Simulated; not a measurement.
# ZnBr2 (model structure): what the settings do to the optical spectrum

Aim: to see which settings the spectrum of ZnBr2 (model structure) depends on, and what each costs. The structure is a model built here, which may or may not match a known phase.

Method: DFT, PBE, plane-wave PAW, default files, scalar-relativistic, independent-particle optical response without local fields.

## Step 1: Starting point

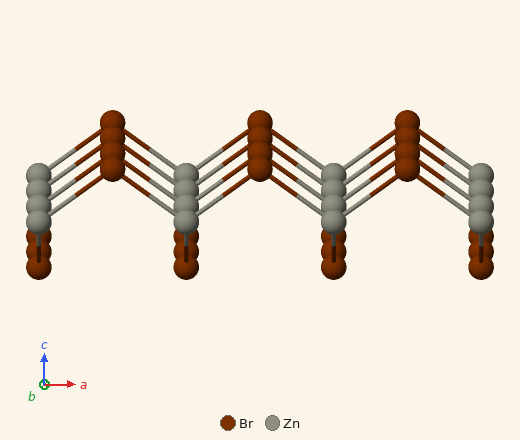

The starting structure, seen nearly edge on (bromine brown, zinc grey). 3×3×1 cells are drawn. Some periodic images of atoms are drawn too.

The cell holds 3 atoms: 2 Br and 1 Zn. Its edges and angles: a = 4.068 Å, b = 4.068 Å, c = 29.665 Å, α = 90.0°, β = 90.0°, γ = 90.0°. All Cl replaced by Br in a single layer of ZnCl2. Vacuum lies along c. The height across the vacuum is the one that the program set for its solve, not the one typed.

## Step 2: Relaxation

The structure was built or cut out here, so it is relaxed before any spectrum is computed.

This step: DFT, PBE, plane-wave PAW, default files, scalar-relativistic, relaxation.

input.yaml

```yaml
crystal:
  lattice:
    - [4.06773006, 0.0, 0.0]
    - [0.0, 4.06773006, 0.0]
    - [0.0, 0.0, 18.6675]
  atoms:
    - { symbol: Br, position: [0.5, 0.0, 0.57854864] }
    - { symbol: Br, position: [0.0, 0.5, 0.42145136] }
    - { symbol: Zn, position: [0.0, 0.0, 0.5] }
  periodic: [true, true, false]
kpoints:
  mp_grid: { grid: [6, 6, 1] }
scf:
  occupations: { method: fermi_dirac, width: 0.05 }
hamiltonian:
  xc: pbe
  pseudopotentials: { kind: paw }
output:
  forces: true
  stress: true
relax:
  f_tol: 0.02
  max_steps: 50
  cell: {}
```

The run is started by

```bash
$ dft run input.yaml --threads 4 --pin off --max-ram 8192MiB --backend cpu --events-out ev --progress --plain --runs-dir out
```

Numbers of over 12 decimals in the logs are rounded to 6 here.

The program printed:

```text
[...]
--- Relaxed structure (5 steps of the walk, 5 accepted, 1 SCFs on fresh bases) ---
  F+E_penalty+E_count = -8888.09422023 eV   max|allowed force component| = 2.937e-4 eV/Å   (the final SCF, on the basis selected at the relaxed cell)
  cell:  # Å, volume = 454.0044 Å³
    - [3.912066, 0.0, 0]
    - [0.0, 3.912066, 0.0]
    - [0, 0.0, 29.665227]
  atoms:
    - { symbol: Br, position: [0.5, 0.0, 0.364574] }
    - { symbol: Br, position: [0, 0.5, 0.264698] }
    - { symbol: Zn, position: [0, 0.0, 0.314636] }
[key lines of the parts left out:]
SCF converged after 7 iterations
Free energy (F): -8888.094220 eV
Fermi energy:    -5.236292 eV
P = ½ c Tr σ = -0.0005 N/m
```

Wall time 4.9 s (4 threads of AMD EPYC 9R45, shared host); peak memory 0.69 GiB; 17 s of CPU time.

With the open boundary the program solves in a cell lengthened to 29.7 Å along the normal; volumes below are of that cell.

Step by step:

```tsv
step	energy less that of the first step (eV)	largest force component (eV/Å)	volume (Å³)
1	0.0000	0.2797	490.85
2	-0.0312	0.0126	480.83
3	-0.0440	0.0810	468.06
4	-0.0509	0.0274	453.66
5	-0.0511	0.0003	454.00
6*	-0.0495	0.0003	454.00
```

Relaxation steps marked * repeat the geometry before them on a plane-wave basis chosen anew for their cell, so energy and pressure can jump there.

Forces are held to the 8 operations that the run works with; a distortion that breaks them can't arise in this run.

```tsv
cell as run	before	after	change
a (Å)	4.068	3.912	-3.8 %
b (Å)	4.068	3.912	-3.8 %
```

The atoms that moved most (Å, along periodic axes as changes of fractional coordinates times the final cell, across vacuum about the mean position):

```tsv
atom	dx	dy	dz	length
Br1	0.000	0.000	0.015	0.015
Br2	0.000	0.000	-0.015	0.015
```

Final coordinates:

```xyz
3
Lattice="3.9121 0.0000 0.0000 0.0000 3.9121 0.0000 0.0000 0.0000 29.6652" Properties=species:S:1:pos:R:3
Br    1.9560    0.0000   10.8152
Br    0.0000    1.9560    7.8523
Zn    0.0000    0.0000    9.3338
```

The relaxation ends with a largest force component of 2.9e-4 eV/Å.

## Step 3: Spectrum

The spectrum is a sum over vertical transitions between filled and empty bands at the fixed density, so many empty bands are needed.

This step: DFT, PBE, plane-wave PAW, default files, scalar-relativistic, independent-particle optical response without local fields.

input.yaml

```yaml
crystal:
  lattice:
    - [3.9120663248, 0.0, 0.0]
    - [0.0, 3.9120663248, 0.0]
    - [0.0, 0.0, 17.96]
  atoms:
    - { symbol: Br, position: [0.5, 0.0, 0.5824850988] }
    - { symbol: Br, position: [0.0, 0.5, 0.4175149012] }
    - { symbol: Zn, position: [0.0, 0.0, 0.5] }
kpoints:
  mp_grid: { grid: [6, 6, 1] }
scf:
  occupations: { method: fixed }
hamiltonian:
  xc: pbe
  pseudopotentials: { kind: paw }
output:
  optics:
    e_range: [0, 15]
    de: 0.05
    sigma: 0.15
    nscf_kmesh: { grid: [14, 14, 1] }
    bands: { spectra_wanted_up_to: 15 }
```

The program printed:

```text
[...]
Crystal: 3 atoms, lattice volume = 274.865 Å³
Basis set: ecut = 420 eV, 5437 PW (Γ)
Bands: 17, of which v1, the nominal top of the filled ones, is band 13 counted from 1 (12 counted from 0)
[...]
k-points: 10 of 36
[...]
SCF 1 converged in 9 iterations: F = -8888.094474 eV  dr2 = 1.32e-12
[...]
SCF converged after 9 iterations
Free energy (F): -8888.094474 eV
[...]
Fermi energy:    -4.081430 eV
[...]
(head of the table of spectra)
# eps_inf(xx yy zz) = 1.982237 1.982237 1.935081
# eps_inf_bands = all
# eps_inf_summed_bands(xx yy zz) = 1.963258 1.963258 1.916332
# eps_inf_completed(xx yy zz) = 1.982237 1.982237 1.935081
# k_sum = mesh_cells
# eps2_relative_error = 0.0005
# eps_inf_relative_error = 0.0040
# f_sum_n_eff(xx yy zz) = 15.680298 15.680298 15.746863 of n_electrons = 26.000000
# f_sum_n_eff_momentum_only(xx yy zz) = 15.059803 15.059803 15.067863
# n_bands = 61
# n_bands_set_by = photon_energy
# valid_up_to_ev = 20.650467
# evaluated_top_ev = 36.950000
# all_electron_strengths = true
# band_completion = completed
# lanczos_steps = 8
# wanted_up_to_ev = 15.000000
# change_inside_cells = 0.0003 (estimated)
```

Run time: 11 s. Hardware: 4 threads; peak memory 1.1 GiB; 43 s of CPU time.

Numbers from this step:

```
static polarisability along x                         : 1.404 Å
onset (0.5 % absorbance, or the direct gap if higher) : 3.436 eV
strongest absorbance peak                             : 9.581 eV
peak absorbance                                       : 17.27 %
least direct gap on the mesh                          : 3.436 eV
bands summed                                          : 61
spectra valid up to                                   : 20.65 eV
program's estimate of the k-sum error in Im epsilon   : 0.05 %
electrons in the f-sum                                : 15.68
```

The absorbance of the free sheet, E ∥ x or y has structure finer than the step of the table below, so its rows give means over 1 eV, whole bins alone (the curve runs from 0 to 15 eV). Peaks (eV: height): 5.2: 10.4, 7.5: 11.3, 8.5: 12.6, 9.6: 17.2, 12.2: 8.19.

The absorbance of the free sheet, E ∥ x or y by photon energy; means over each step:

```tsv
photon energy (eV)	absorbance of the free sheet, E ∥ x or y (%)
2	0
3	0.108
4	1.37
5	5.60
6	4.70
7	8.24
8	9.54
9	11.2
10	13.0
11	6.69
12	7.30
13	5.00
14	3.87
```

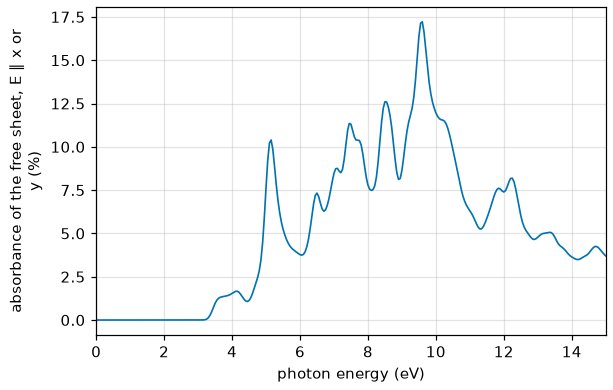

Absorbance of the free sheet, E ∥ x or y, plotted against photon energy.

## Step 4: Sum at the mesh points, 14×14×1

Without k·p interpolation the sum runs over the mesh points alone, as most programs do it; it is cheaper and noisier.

input.yaml, as its differences from that of step 3:

```diff
@@ -22,2 +22,3 @@
     nscf_kmesh: { grid: [14, 14, 1] }
+    kdotp_interpolation: "off"
     bands: { spectra_wanted_up_to: 15 }
```

The program printed:

```text
[...]
Crystal: 3 atoms, lattice volume = 274.865 Å³
Basis set: ecut = 420 eV, 5437 PW (Γ)
Bands: 17, of which v1, the nominal top of the filled ones, is band 13 counted from 1 (12 counted from 0)
[...]
k-points: 10 of 36
[...]
SCF 1 converged in 9 iterations: F = -8888.094474 eV  dr2 = 1.32e-12
[...]
SCF converged after 9 iterations
Free energy (F): -8888.094474 eV
[...]
Fermi energy:    -4.081430 eV
[...]
(head of the table of spectra)
# eps_inf(xx yy zz) = 1.982248 1.982248 1.935087
# eps_inf_bands = all
# eps_inf_summed_bands(xx yy zz) = 1.963269 1.963269 1.916338
# eps_inf_completed(xx yy zz) = 1.982248 1.982248 1.935087
# k_sum = mesh_points (output.optics.kdotp_interpolation: off)
# eps_inf_relative_error = 0.0014
# f_sum_n_eff(xx yy zz) = 15.680954 15.680954 15.747213 of n_electrons = 26.000000
# f_sum_n_eff_momentum_only(xx yy zz) = 15.060807 15.060807 15.068208
# n_bands = 61
# n_bands_set_by = photon_energy
# valid_up_to_ev = 20.678042
# evaluated_top_ev = 36.850000
# all_electron_strengths = true
# band_completion = completed
# lanczos_steps = 8
# wanted_up_to_ev = 15.000000
```

Elapsed: 7 s, on 4 threads; peak memory 0.84 GiB; 27 s of CPU time.

This step gave:

| Property | Result |
| --- | --- |
| spectra valid up to | 20.68 eV |

The sum runs over mesh points 0.11 Å⁻¹ apart with no interpolation, so peaks are partly noise of the mesh and static values carry its error.

The absorbance of the free sheet has structure finer than the step of the table below, so its rows give means over 0.5 eV, whole bins alone (the curve runs from 0 to 15 eV). Peaks (eV: height): base run 5.15: 10.4, 7.45: 11.3, 8.50: 12.6, 9.60: 17.2, 12.25: 8.19; sum at the mesh points, 14×14×1 5.35: 9.60, 7.50: 11.9, 8.55: 12.8, 9.60: 17.4, 12.20: 7.98.

The runs together. Table of absorbance of the free sheet by photon energy; means over each step:

```tsv
photon energy (eV)	base run (%)	sum at the mesh points, 14×14×1 (%)
2.5	0	0
3.0	0.00467	0.00641
3.5	0.831	0.838
4.0	1.52	1.50
4.5	1.46	1.43
5.0	6.97	6.65
5.5	5.68	5.76
6.0	3.97	4.47
6.5	6.46	6.23
7.0	7.97	7.86
7.5	10.5	10.6
8.0	8.42	8.40
8.5	11.3	11.3
9.0	9.57	9.40
9.5	15.0	15.2
10.0	12.3	11.9
10.5	9.75	10.1
11.0	6.32	6.00
11.5	6.02	6.18
12.0	7.66	7.69
12.5	6.29	6.26
13.0	4.84	4.79
13.5	4.70	4.72
14.0	3.71	3.68
14.5	3.90	3.92
```

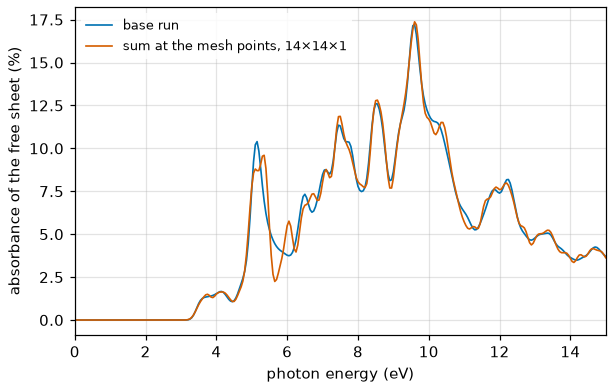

Absorbance of the free sheet, plotted against photon energy.

The static polarisability stays at 1.40 Å and the least direct gap stays at 3.44 eV, in 63 % of the base run's time.

## Step 5: Norm-conserving files

The geometry of step 3 again, with the potentials and the cutoff changed.

Another family of potentials for the same physics.

This step: DFT, PBE, plane waves, norm-conserving files, scalar-relativistic, independent-particle optical response without local fields.

input.yaml, as its differences from that of step 4:

```diff
@@ -15,3 +15,3 @@
   xc: pbe
-  pseudopotentials: { kind: paw }
+  pseudopotentials: { kind: nc }
 output:
@@ -22,3 +22,2 @@
     nscf_kmesh: { grid: [14, 14, 1] }
-    kdotp_interpolation: "off"
     bands: { spectra_wanted_up_to: 15 }
```

The cutoff isn't typed and follows the default for these files.

The program printed:

```text
[...]
Crystal: 3 atoms, lattice volume = 274.865 Å³
Basis set: ecut = 1142.878222 eV, 24039 PW (Γ)
Bands: 21, of which v1, the nominal top of the filled ones, is band 17 counted from 1 (16 counted from 0)
[...]
k-points: 10 of 36
[...]
SCF 1 converged in 7 iterations: F = -6756.052572 eV  dr2 = 1.83e-8
[...]
SCF converged after 7 iterations
Free energy (F): -6756.052572 eV
[...]
Fermi energy:    -3.856195 eV
[...]
(head of the table of spectra)
# eps_inf(xx yy zz) = 1.989181 1.989181 1.942308
# eps_inf_bands = all
# eps_inf_summed_bands(xx yy zz) = 1.967834 1.967834 1.921188
# eps_inf_completed(xx yy zz) = 1.989181 1.989181 1.942308
# k_sum = mesh_cells
# eps2_relative_error = 0.0005
# eps_inf_relative_error = 0.0041
# f_sum_n_eff(xx yy zz) = 16.197548 16.197548 16.265361 of n_electrons = 34.000000
# f_sum_n_eff_momentum_only(xx yy zz) = 17.471595 17.471595 17.541786
# n_bands = 65
# n_bands_set_by = photon_energy
# valid_up_to_ev = 20.674676
# evaluated_top_ev = 147.950000
# band_completion = completed
# lanczos_steps = 13
# wanted_up_to_ev = 15.000000
# change_inside_cells = 0.0003 (estimated)
```

Wall time 52 s (4 threads); peak memory 3 GiB.

Read-outs, printed or worked out from the files:

| Property | Result |
| --- | --- |
| static polarisability along x | 1.414 Å |
| onset (0.5 % absorbance, or the direct gap if higher) | 3.435 eV |
| strongest absorbance peak | 9.585 eV |
| peak absorbance | 17.39 % |
| least direct gap on the mesh | 3.435 eV |
| bands summed | 65 |
| spectra valid up to | 20.67 eV |
| electrons in the f-sum | 16.20 |

The absorbance of the free sheet has structure finer than the step of the table below, so its rows give means over 1 eV, whole bins alone (the curve runs from 0 to 15 eV). Peaks (eV: height): base run 5.2: 10.4, 7.5: 11.3, 8.5: 12.6, 9.6: 17.2, 12.2: 8.19; norm-conserving files 5.2: 10.4, 7.5: 11.3, 8.6: 12.6, 9.6: 17.4, 12.2: 8.27.

The runs together. Absorbance of the free sheet against photon energy; means over each step:

```tsv
photon energy (eV)	base run (%)	norm-conserving files (%)
2	0	0
3	0.108	0.108
4	1.37	1.35
5	5.60	5.58
6	4.70	4.72
7	8.24	8.27
8	9.54	9.54
9	11.2	11.2
10	13.0	13.1
11	6.69	6.78
12	7.30	7.37
13	5.00	5.08
14	3.87	3.95
```

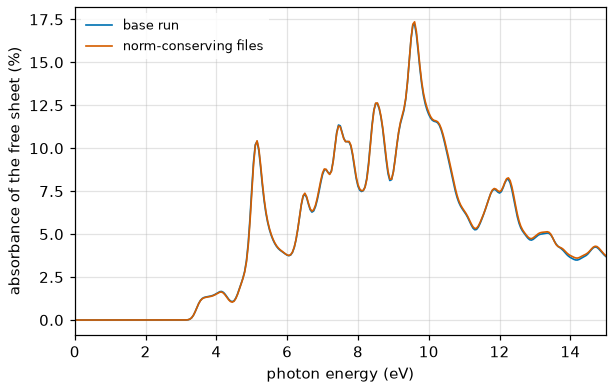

Absorbance of the free sheet against photon energy.

The static polarisability goes from 1.40 to 1.41 Å, the least direct gap hardly moves (3.436 to 3.435 eV), the onset hardly moves (3.436 to 3.435 eV) and the strongest peak stays at 9.58 eV, at 4.6 times the base run's time.

## Step 6: Cost and result

Times are for 4 threads of AMD EPYC 9R45, shared host. The runs compared:

```tsv
no.	run	static polarisability along x (Å)	least direct gap on the mesh (eV)	time	memory (GiB)
1	spectrum	1.404	3.436	11 s	1.1
2	sum at the mesh points, 14×14×1 (k not converged)	1.404	3.436	7 s	0.84
3	norm-conserving files	1.414	3.435	52 s	3.0
```

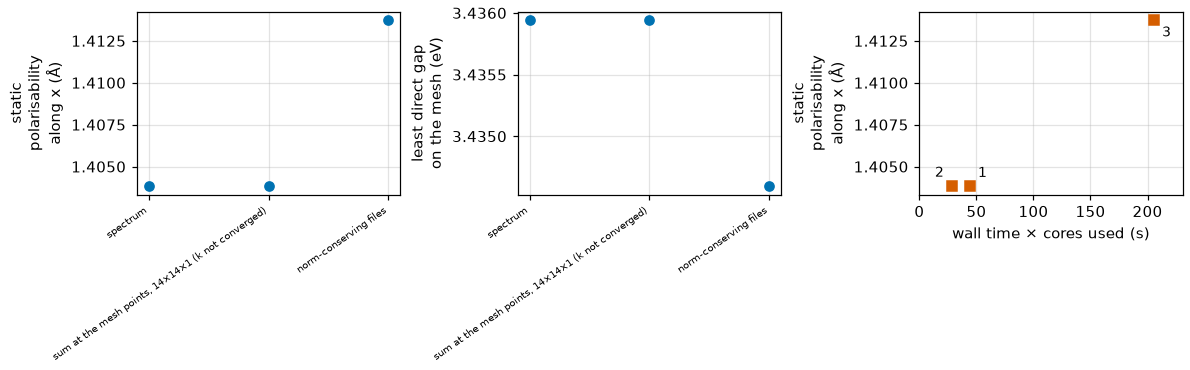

The series as plots; the last panel sets the first result against cost, with the runs numbered as in the table.

## Step 7: Results

| Property | Result |
| --- | --- |
| static polarisability along x | 1.40 Å |
| onset (0.5 % absorbance, or the direct gap if higher) | 3.44 eV |
| strongest absorbance peak | 9.58 eV |
| peak absorbance | 17.3 % |

The static polarisability changes by under 1 % in “norm-conserving files” and “sum at the mesh points, 14×14×1”. In the base run the highest peak of the absorbance is 17.3 % of normally incident light, at 9.58 eV (E ∥ x, up to 15 eV). Excitons and phonon-assisted transitions are missing, and so are local fields; PBE gaps are as a rule too small, which pulls the onset down and the polarisability up. In the base run ε includes the program's bounded estimate of what the bands above those summed add. In the base run the cell is 18.0 Å high, and the in-plane polarisability is (ε − 1) times that height over 4π; a run in another cell uses its own height.

[Logs are printed without paths, hosts, clocks, repeated set-up lines and the standing remarks that a program may print on its own settings, such as how far it seeks lower states.]

[Hosts, paths, dates, database ids (printed as entryN), source tags and the programs' standing remarks are cut or masked in the printed files.]
